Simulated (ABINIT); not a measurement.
Related calculations, starting from CdTe (F-43m).

The structure is cubic, space group F-43m (No. 216). The conventional cell has a = 6.480 Å, b = 6.480 Å, c = 6.480 Å, α = 90.00°, β = 90.00°, γ = 90.00°. Nearest to Cd lie 4 Te at 2.81 Å. Nearest to Te lie 4 Cd at 2.81 Å. Farther neighbours and most contacts between anions are not listed.

```
Cd Te
1.0
     0.00000    3.24000    3.24000
     3.24000    0.00000    3.24000
     3.24000    3.24000    0.00000
Cd Te
1 1
Cartesian
  0.0000 0.0000 0.0000
  1.6200 1.6200 1.6200
```

The cell and positions come from the Crystallography Open Database and are kept as given unless a step says otherwise. Spin-orbit coupling is left out unless a run names it.

Binding of the lowest exciton below the direct gap on several meshes. The term is the screened Coulomb energy of one cell of the mesh. Program: ABINIT 10.8.3.

| run | mesh cell's Coulomb term (eV) | binding (eV) |
| --- | --- | --- |
| 12×12×12 | 0.03234 | 0.032 |
| 10×10×10 | 0.0388 | 0.038 |
| 6×6×6 | 0.06467 | 0.062 |
| 4×4×4 | 0.09701 | 0.086 |

Question: Fit the values against the mesh cell's Coulomb term by a straight line and predict the withheld run, 8×8×8 (mesh cell's Coulomb term = 0.0485). How good is the prediction?

Least squares: the means are x = 0.0582 and y = 0.054 eV; Σ(x − x̄)(y − ȳ) = 0.002152 and Σ(x − x̄)² = 0.002593, so the slope is 0.8298.

binding: 0.006 +0.8298 x eV, with an r.m.s. residual of 0.001 eV. It predicts 0.046 eV; the run gave 0.048 eV, a miss of +0.002 eV, 4 % of the range of the series. The prediction is good.

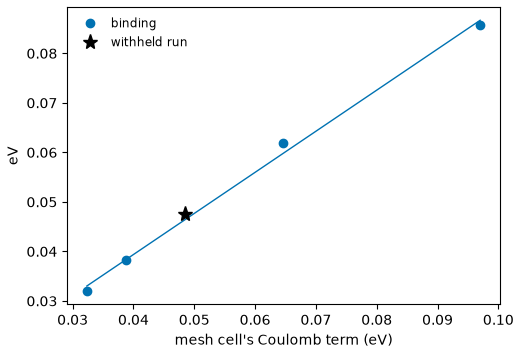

The fit and the withheld run.

The binding follows the mesh's own term while the mesh is too coarse to resolve the exciton, and levels off only beyond that, so no converged binding can be read from this line.

Limits: not at the basis limit; no spin-orbit coupling.

Wall times in the study that this comes from, which may hold more runs than are used here (ABINIT, PBE, CdTe, 2 atoms, cutoff 47 Ha), all on 4 MPI ranks of Arm Neoverse V1, shared host:

| run | k-mesh | bands | empty bands | screening cutoff | wall time |
| --- | --- | --- | --- | --- | --- |
| SCF | 6×6×6 | – | – | – | 42 s |
| states at fixed density | 4×4×4 | 192 | – | – | 2.2 min |
| BSE | 4×4×4 | 23 | 1 | 3 Ha | 5 s |
| states at fixed density | 6×6×6 | 34 | – | – | 23 s |
| BSE | 6×6×6 | 23 | 1 | 3 Ha | 16 s |
| states at fixed density | 8×8×8 | 34 | – | – | 43 s |
| BSE | 8×8×8 | 23 | 1 | 3 Ha | 76 s |
| states at fixed density | 10×10×10 | 34 | – | – | 62 s |
| BSE | 10×10×10 | 23 | 1 | 3 Ha | 5.1 min |
| states at fixed density | 12×12×12 | 34 | – | – | 92 s |
| BSE | 12×12×12 | 23 | 1 | 3 Ha | 18 min |

Each time is that of one step. Some steps read the files of earlier runs, which need not all be listed here.

[Paths, hosts, dates, memory and timing lines, banners, echoed tables and standing remarks are left out of the program output.]

[Logs are printed without paths, hosts, clocks, repeated set-up lines and the standing remarks that a program may print on its own settings, such as how far it seeks lower states.]

[Runs of the session that timed out or met a known fault of the program may be left out.]

[Hosts, paths, dates, database ids (printed as entryN), source tags and the programs' standing remarks are cut or masked in the printed files.]

[G0W0 gaps are taken among the corrected bands and points alone; a level outside them can change the order at an edge.]

[Where the unnamed code stands beside ABINIT at settings called matched, ABINIT's density can come from a denser mesh and the files from another edition; pairs whose starting gaps differed by over 0.03 eV were left out, so agreement reads better than it is.]
